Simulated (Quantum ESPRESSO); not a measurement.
# How the atoms sit in CoTe₂

CoTe₂, cubic, space group Pa3̄ (No. 205), a = 6.180 Å. This is the relaxed structure, by LDA in Quantum ESPRESSO.

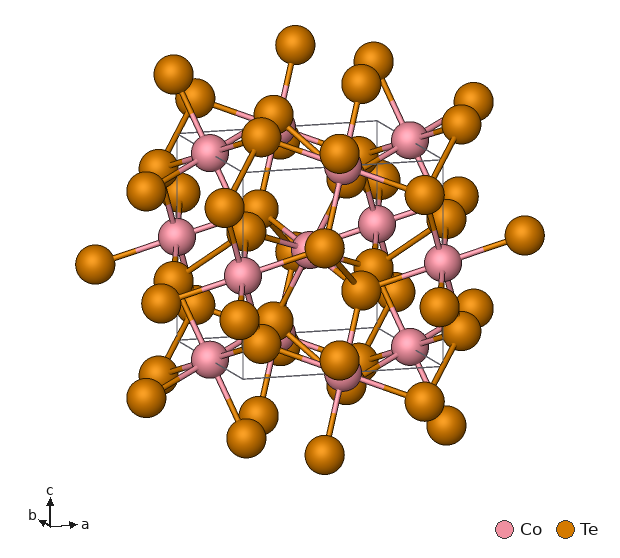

The frame is the conventional cell. Atoms beyond the cell are drawn where they complete the neighbours of those inside.

## Questions

1. How many Te atoms surround each Co, and how are they arranged?
2. And seen from Te: to which atoms is it bound?

## Answers

1. Six Te, at the corners of a distorted octahedron, 2.54 Å away.
2. To three Co and one Te.

This is not the usual form of CoTe₂, which has the space group P3̄m1.

Run time: 15 min on 4 MPI ranks of Arm Neoverse V2, shared host (Quantum ESPRESSO's pw.x, cell relaxation, LDA, spin-polarised, CoTe2, 12 atoms, k-mesh 4×4×4, cutoff 612.3 eV).

[This study's Quantum ESPRESSO runs used version 7.5.]
